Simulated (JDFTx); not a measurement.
**Run report: Ta$_{2}$Mo$_{3}$, field calculation**

System: Ta$_{2}$Mo$_{3}$ (slab, 5 atoms in the cell).
Method: Kohn-Sham DFT of a periodic cell, PBE with D3(BJ), PseudoDojo-SR-PBE-0.5-standard, no spin polarisation (JDFTx 1.7.0 (patched build)).

The structure derives from a Materials Project entry.

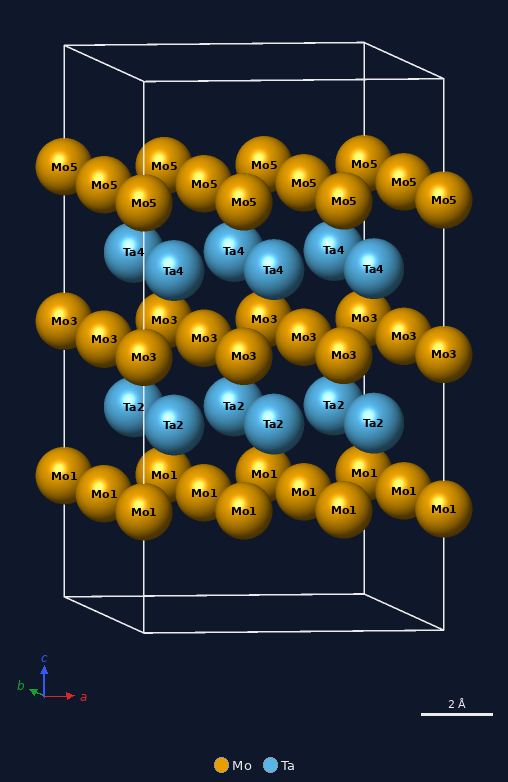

Figure 1. The structure as given in the input (spheres-only view of the 3 × 2 repeat of the cell, with the vacuum cut short, seen slightly off an axis; atoms are numbered from 1 in the order of the input). An atom can appear more than once, as a periodic image.

## Input
```
lattice \
    2.8314752416    -1.0012210033     0.0000000000 \
    0.0000000000     2.6485483848     0.0000000000 \
    0.0000000000     0.0000000000    23.9199779266
latt-scale 1.889726124626 1.889726124626 1.889726124626
coords-type Lattice
ion Mo     0.0000000000     0.0000000000     0.3135454398 0
ion Mo     0.0000000000     0.0000000000     0.5000000000 1
ion Mo     0.0000000000     0.0000000000     0.6864545602 1
ion Ta     0.5000000000     0.5000000000     0.4067727199 0
ion Ta     0.5000000000     0.5000000000     0.5932272801 1

ion-species pseudo/Mo.upf
ion-species pseudo/Ta.upf
elec-cutoff 40
elec-ex-corr gga-PBE
van-der-waals D3BJ
kpoint-folding 4 4 1
elec-smearing Fermi 0.0018374661
elec-n-bands 44
electronic-SCF nIterations 100 energyDiffThreshold 1e-08
electronic-minimize nIterations 30 energyDiffThreshold 1e-7
coulomb-interaction Slab 001
coulomb-truncation-embed 0.000000 0.000000 0.500000
electric-field 0 0 0.00194469
converge-empty-states yes
forces-output-coords Cartesian

dump-name run.$VAR
dump End Ecomponents EigStats BandEigs Kpoints Forces Dipole
```

Run on 1 thread of Intel Xeon @ 2.90GHz (Ice Lake), 128 GiB of memory available, shared host.

Run as:
```bash
jdftx -c 1 -i Ta2Mo3.in -o Ta2Mo3.out
```

## Log
```
*************** JDFTx 1.7.0 (patched build) ***************

Input parsed successfully to the following command list (including defaults):
[... the input with its defaults ...]

---------- Setting up symmetries ----------

Found 8 point-group symmetries of the bravais lattice
Found 4 space-group symmetries with basis
reduced to 4 space-group symmetries with electric field
Applied RMS atom displacement 0 bohrs to make symmetries exact.

---------- Initializing the Grid ----------
R =
[      5.35071     -1.89203            0  ]
[            0      5.00503            0  ]
[            0            0      45.2022  ]
unit cell volume = 1210.54
G =
[    1.17427   0.443905         -0  ]
[          0    1.25537          0  ]
[          0         -0   0.139002  ]
Minimum fftbox size, Smin = [  32  32  260  ]
Chosen fftbox size, S = [  32  32  270  ]

---------- Exchange Correlation functional ----------
Initalized PBE GGA exchange.
Initalized PBE GGA correlation.

---------- Setting up pseudopotentials ----------
Width of ionic core gaussian charges (only for fluid interactions / plotting) set to 0

Reading pseudopotential file 'pseudo/Mo.upf':
  'Mo' pseudopotential, 'PBE' functional
  Generated using ONCVPSP code by D. R. Hamann
  14 valence electrons, 4 orbitals, 6 projectors, 1001 radial grid points, with lMax = 2
    4S    l: 0   occupation:  2.0   eigenvalue: -2.364714
    4P    l: 1   occupation:  6.0   eigenvalue: -1.414320
    4D    l: 2   occupation:  5.0   eigenvalue: -0.137921
    5S    l: 0   occupation:  1.0   eigenvalue: -0.150182
  Core radius for overlap checks: 1.35 bohrs.

Reading pseudopotential file 'pseudo/Ta.upf':
  'Ta' pseudopotential, 'PBE' functional
  Generated using ONCVPSP code by D. R. Hamann
  13 valence electrons, 4 orbitals, 8 projectors, 1001 radial grid points, with lMax = 3
    5S    l: 0   occupation:  2.0   eigenvalue: -2.682802
    5P    l: 1   occupation:  6.0   eigenvalue: -1.447891
    5D    l: 2   occupation:  3.0   eigenvalue: -0.131962
    6S    l: 0   occupation:  2.0   eigenvalue: -0.200010
  Core radius for overlap checks: 2.22 bohrs.

Initialized 2 species with 5 total atoms.

Folded 1 k-points by 4x4x1 to 16 k-points.

---------- Setting up k-points, bands, fillings ----------
Reduced to 7 k-points under symmetry.
Computing the number of bands and number of electrons
Calculating initial fillings.
nElectrons:  68.000000   nBands: 44   nStates: 7

----- Setting up reduced wavefunction bases (one per k-point) -----
average nbasis = 14632.312 , ideal nbasis = 14627.228

---------- Setting up coulomb interaction ----------
Setting up double-sized grid for truncated Coulomb potentials:
R =
[      5.35071     -1.89203            0  ]
[            0      5.00503            0  ]
[            0            0      90.4044  ]
unit cell volume = 2421.07
G =
[    1.17427   0.443905         -0  ]
[          0    1.25537          0  ]
[          0         -0  0.0695009  ]
Chosen fftbox size, S = [  32  32  540  ]
Integer grid location selected as the embedding center:
   Grid: [  0  0  135  ]
   Lattice: [  0  0  0.5  ]
   Cartesian: [  0  0  22.6011  ]
Constructing Wigner-Seitz cell: 8 faces (6 quadrilaterals, 2 hexagons)
Range-separation parameter for embedded mesh potentials due to point charges: 0.516188 bohrs.
Initialized slab truncation along lattice direction 001

Initializing DFT-D3(BJ) calculator:
	Parameters set for gga-PBE functional
	s6:  1.000  s8:  0.787
	a1:  0.429  a2:  4.441
	Per-atom parameters loaded for:
	Mo:  sqrtQ[a0]:  6.195  Rcov[a0]:  2.343  CN: [ 0.00 1.94 11.06 ]
	Ta:  sqrtQ[a0]:  7.706  Rcov[a0]:  2.476  CN: [ 0.00 1.95 2.90 ]

---------- Setting up 2D ewald sum ----------
Optimum gaussian width for ewald sums = 3.087179 bohr.
Real space sums over 225 unit cells with max indices [  7  7  0  ]
Reciprocal space sums over 81 terms with max indices [  4  4  0  ]

Computing DFT-D3 correction:
# coordination-number Mo 8.485 11.966 8.485
# coordination-number Ta 12.532 12.532
# diagonal-C6 Mo 337.11 337.11 337.11
# diagonal-C6 Ta 458.77 458.77
EvdW_6 =   -0.047749
EvdW_8 =   -0.049588

---------- Allocating electronic variables ----------
Initializing wave functions:  linear combination of atomic orbitals
Mo pseudo-atom occupations:   s ( 2 2 )  p ( 6 )  d ( 4 )
Ta pseudo-atom occupations:   s ( 2 2 )  p ( 6 )  d ( 3 )
	FillingsUpdate:  mu: -0.395505950  nElectrons: 68.000000
LCAOMinimize: Iter:   0  F: -320.5366066544425507  |grad|_K:  1.485e-01  alpha:  1.000e+00
LCAOMinimize: 	Step increased F by 2.576529e+02, reducing alpha to 1.999233e-02.
LCAOMinimize: 	Step increased F by 2.415281e+00, reducing alpha to 1.999233e-03.
	FillingsUpdate:  mu: -0.504412156  nElectrons: 68.000000
[... 57 lines of inner loops ...]
LCAOMinimize: Iter:  23  F: -323.3691165179497489  |grad|_K:  1.149e-04  alpha:  6.231e-03  linmin:  1.922e-06  cgtest:  9.952e-01
	FillingsUpdate:  mu: -0.202532835  nElectrons: 68.000000
LCAOMinimize: Iter:  24  F: -323.3691173197611306  |grad|_K:  6.730e-05  alpha:  6.671e-03  linmin:  4.639e-05  cgtest: -9.945e-04
LCAOMinimize: Converged (|Delta F|<1.000000e-06 for 2 iters).

Computing DFT-D3 correction:
# coordination-number Mo 8.485 11.966 8.485
# coordination-number Ta 12.532 12.532
# diagonal-C6 Mo 337.11 337.11 337.11
# diagonal-C6 Ta 458.77 458.77
EvdW_6 =   -0.047749
EvdW_8 =   -0.049588

-------- Electronic minimization -----------
Will mix electronic density at each iteration.
	FillingsUpdate:  mu: -0.202532806  nElectrons: 68.000000
	FillingsUpdate:  mu: -0.211801918  nElectrons: 68.000000
SCF: Cycle:  0   F: -323.422357294562232   dF: -5.324e-02   |Residual|: 1.475e-01   |deigs|: 9.588e-03
	FillingsUpdate:  mu: -0.221468853  nElectrons: 68.000000
SCF: Cycle:  1   F: -323.525641882988793   dF: -1.033e-01   |Residual|: 9.152e-02   |deigs|: 1.405e-02
	FillingsUpdate:  mu: -0.218871950  nElectrons: 68.000000
SCF: Cycle:  2   F: -323.396397547613560   dF: +1.292e-01   |Residual|: 6.844e-02   |deigs|: 9.462e-03
	FillingsUpdate:  mu: -0.219688388  nElectrons: 68.000000
SCF: Cycle:  3   F: -323.526442490805039   dF: -1.300e-01   |Residual|: 3.774e-02   |deigs|: 4.298e-03
	FillingsUpdate:  mu: -0.220332881  nElectrons: 68.000000
SCF: Cycle:  4   F: -323.557222849178800   dF: -3.078e-02   |Residual|: 1.627e-02   |deigs|: 2.055e-03
	FillingsUpdate:  mu: -0.219470141  nElectrons: 68.000000
SCF: Cycle:  5   F: -323.552466798337719   dF: +4.756e-03   |Residual|: 1.490e-02   |deigs|: 1.486e-03
	FillingsUpdate:  mu: -0.217290784  nElectrons: 68.000000
SCF: Cycle:  6   F: -323.556154444076242   dF: -3.688e-03   |Residual|: 9.447e-03   |deigs|: 2.572e-03
	FillingsUpdate:  mu: -0.216305497  nElectrons: 68.000000
SCF: Cycle:  7   F: -323.559273165251909   dF: -3.119e-03   |Residual|: 6.330e-03   |deigs|: 8.900e-04
	FillingsUpdate:  mu: -0.214447900  nElectrons: 68.000000
SCF: Cycle:  8   F: -323.560285143489011   dF: -1.012e-03   |Residual|: 5.146e-03   |deigs|: 1.826e-03
	FillingsUpdate:  mu: -0.209957222  nElectrons: 68.000000
SCF: Cycle:  9   F: -323.561289273364594   dF: -1.004e-03   |Residual|: 3.604e-03   |deigs|: 4.583e-03
	FillingsUpdate:  mu: -0.206886804  nElectrons: 68.000000
SCF: Cycle: 10   F: -323.561650154957249   dF: -3.609e-04   |Residual|: 2.304e-03   |deigs|: 3.101e-03
	FillingsUpdate:  mu: -0.202249772  nElectrons: 68.000000
SCF: Cycle: 11   F: -323.561777733911754   dF: -1.276e-04   |Residual|: 1.849e-03   |deigs|: 4.605e-03
	FillingsUpdate:  mu: -0.196275941  nElectrons: 68.000000
SCF: Cycle: 12   F: -323.561739085374370   dF: +3.865e-05   |Residual|: 1.709e-03   |deigs|: 5.979e-03
	FillingsUpdate:  mu: -0.189683234  nElectrons: 68.000000
SCF: Cycle: 13   F: -323.561792428466617   dF: -5.334e-05   |Residual|: 1.413e-03   |deigs|: 6.587e-03
	FillingsUpdate:  mu: -0.181115604  nElectrons: 68.000000
SCF: Cycle: 14   F: -323.561848775015676   dF: -5.635e-05   |Residual|: 1.075e-03   |deigs|: 8.546e-03
	FillingsUpdate:  mu: -0.176594214  nElectrons: 68.000000
SCF: Cycle: 15   F: -323.561849487646555   dF: -7.126e-07   |Residual|: 7.900e-04   |deigs|: 4.524e-03
	FillingsUpdate:  mu: -0.174250900  nElectrons: 68.000000
SCF: Cycle: 16   F: -323.561831750510976   dF: +1.774e-05   |Residual|: 6.187e-04   |deigs|: 2.349e-03
	FillingsUpdate:  mu: -0.174695582  nElectrons: 68.000000
SCF: Cycle: 17   F: -323.561828580706617   dF: +3.170e-06   |Residual|: 6.257e-04   |deigs|: 4.447e-04
	FillingsUpdate:  mu: -0.175114488  nElectrons: 68.000000
SCF: Cycle: 18   F: -323.561851898447003   dF: -2.332e-05   |Residual|: 3.956e-04   |deigs|: 4.174e-04
	FillingsUpdate:  mu: -0.174428065  nElectrons: 68.000000
SCF: Cycle: 19   F: -323.561827384860976   dF: +2.451e-05   |Residual|: 4.908e-04   |deigs|: 6.765e-04
	FillingsUpdate:  mu: -0.174525682  nElectrons: 68.000000
SCF: Cycle: 20   F: -323.561832945744186   dF: -5.561e-06   |Residual|: 4.370e-04   |deigs|: 9.536e-05
	FillingsUpdate:  mu: -0.174395951  nElectrons: 68.000000
SCF: Cycle: 21   F: -323.561835745291717   dF: -2.800e-06   |Residual|: 3.837e-04   |deigs|: 1.228e-04
	FillingsUpdate:  mu: -0.174168472  nElectrons: 68.000000
SCF: Cycle: 22   F: -323.561835374341342   dF: +3.710e-07   |Residual|: 4.425e-04   |deigs|: 2.306e-04
	FillingsUpdate:  mu: -0.173820467  nElectrons: 68.000000
SCF: Cycle: 23   F: -323.561855134516179   dF: -1.976e-05   |Residual|: 2.511e-04   |deigs|: 3.500e-04
	FillingsUpdate:  mu: -0.173343332  nElectrons: 68.000000
SCF: Cycle: 24   F: -323.561864186803064   dF: -9.052e-06   |Residual|: 9.416e-05   |deigs|: 4.769e-04
	FillingsUpdate:  mu: -0.173380904  nElectrons: 68.000000
SCF: Cycle: 25   F: -323.561864069935496   dF: +1.169e-07   |Residual|: 4.023e-05   |deigs|: 3.821e-05
	FillingsUpdate:  mu: -0.173352803  nElectrons: 68.000000
SCF: Cycle: 26   F: -323.561864331523168   dF: -2.616e-07   |Residual|: 3.218e-05   |deigs|: 2.780e-05
	FillingsUpdate:  mu: -0.173462447  nElectrons: 68.000000
SCF: Cycle: 27   F: -323.561864333810547   dF: -2.287e-09   |Residual|: 4.404e-05   |deigs|: 1.094e-04
	FillingsUpdate:  mu: -0.173499014  nElectrons: 68.000000
SCF: Cycle: 28   F: -323.561864454615886   dF: -1.208e-07   |Residual|: 1.801e-05   |deigs|: 3.711e-05
	FillingsUpdate:  mu: -0.173493595  nElectrons: 68.000000
SCF: Cycle: 29   F: -323.561864447303265   dF: +7.313e-09   |Residual|: 1.808e-05   |deigs|: 5.446e-06
	FillingsUpdate:  mu: -0.173494912  nElectrons: 68.000000
SCF: Cycle: 30   F: -323.561864466406291   dF: -1.910e-08   |Residual|: 9.874e-06   |deigs|: 1.463e-06
	FillingsUpdate:  mu: -0.173480315  nElectrons: 68.000000
SCF: Cycle: 31   F: -323.561864459903234   dF: +6.503e-09   |Residual|: 1.141e-05   |deigs|: 1.451e-05
	FillingsUpdate:  mu: -0.173462743  nElectrons: 68.000000
SCF: Cycle: 32   F: -323.561864465718600   dF: -5.815e-09   |Residual|: 7.966e-06   |deigs|: 1.752e-05
	FillingsUpdate:  mu: -0.173442266  nElectrons: 68.000000
SCF: Cycle: 33   F: -323.561864467066073   dF: -1.347e-09   |Residual|: 6.194e-06   |deigs|: 2.044e-05
SCF: Converged (|Delta E|<1.000000e-08 for 2 iters).

WARNING: filled levels still moved by 2.0e-05 Eh in the last cycle and may be farther than that from their end: converge the SCF further.
Setting wave functions to eigenvectors of Hamiltonian
Converging empty states (this may take a while): |deigs|: 4.930e-05

Computing DFT-D3 correction:
# coordination-number Mo 8.485 11.966 8.485
# coordination-number Ta 12.532 12.532
# diagonal-C6 Mo 337.11 337.11 337.11
# diagonal-C6 Ta 458.77 458.77
EvdW_6 =   -0.047749
EvdW_8 =   -0.049588

# Ionic positions in lattice coordinates:
ion Mo   0.000000000000000   0.000000000000000   0.313545439800000 0
ion Mo   0.000000000000000   0.000000000000000   0.500000000000000 1
ion Mo   0.000000000000000   0.000000000000000   0.686454560200000 1
ion Ta   0.500000000000000   0.500000000000000   0.406772719900000 0
ion Ta   0.500000000000000   0.500000000000000   0.593227280100000 1

# Forces in Cartesian coordinates:
force Mo  -0.000000000000000  -0.000000000000000   0.015941590273065 0
force Mo   0.000000000000000   0.000000000000000  -0.000489718962834 1
force Mo   0.000000000000000  -0.000000000000000  -0.016209442688779 1
force Ta   0.000000000000000  -0.000000000000000  -0.014241834563774 0
force Ta   0.000000000000000  -0.000000000000000   0.013941054810159 1

# Energy components:
   Eewald =    -4036.3009387609463374
Eexternal =       -0.0001929491715396
       EH =    -3778.4681428493800013
     Eloc =     7398.2732948644988937
      Enl =       35.0291549407789944
     EvdW =       -0.0973372861520560
      Exc =      -60.4098480769681601
 Exc_core =       17.4955405097686025
       KE =      100.9182772440925078
-------------------------------------
     Etot =     -323.5601923634789614
       TS =        0.0016721035871346
-------------------------------------
        F =     -323.5618644670660728

IonicMinimize: Iter:   0  F: -323.561864467066073  |grad|_K:  7.128e-03
IonicMinimize: None of the convergence criteria satisfied after 0 iterations.

#--- Lowdin population analysis ---
# oxidation-state Mo -0.014 -0.007 -0.031
# oxidation-state Ta +0.192 +0.189

Dumping 'run.eigStats' ...
	eMin: -2.648375 at state 0 ( [ +0.000000 +0.000000 +0.000000 ] spin 0 )
	HOMO: -0.177903 at state 2 ( [ +0.000000 +0.500000 +0.000000 ] spin 0 )
	mu  : -0.173408
	LUMO: -0.171658 at state 4 ( [ +0.250000 +0.500000 +0.000000 ] spin 0 )
	eMax: +0.007326 at state 6 ( [ +0.500000 +0.500000 +0.000000 ] spin 0 )
	HOMO-LUMO gap: +0.006244
	Optical gap  : +0.007353 at state 5 ( [ +0.250000 -0.250000 +0.000000 ] spin 0 )
Done!
```

## Results in brief

```csv
quantity,value
outcome,converged
electrons treated,68
free energy,−8804.5669 eV
Fermi energy,−4.720 eV
gap on the k-point mesh,none (metallic)
largest force (length of the vector),0.834 eV/Å
dipole moment,0.25 D
wall time,12 min
peak memory,0.26 GiB
```

## Remarks

The settings depart from the standard set-up of this series, which can bear on the numbers. Notes on the run: WARNING: filled levels still moved by 2.0e-05 Eh in the last cycle and may be farther than that from their end: converge the SCF further. Points of doubt noted for this run: coarse mesh; forces on coarse density grid; slab dipole by some per cent. Spin–orbit coupling is left out, which matters for Ta.
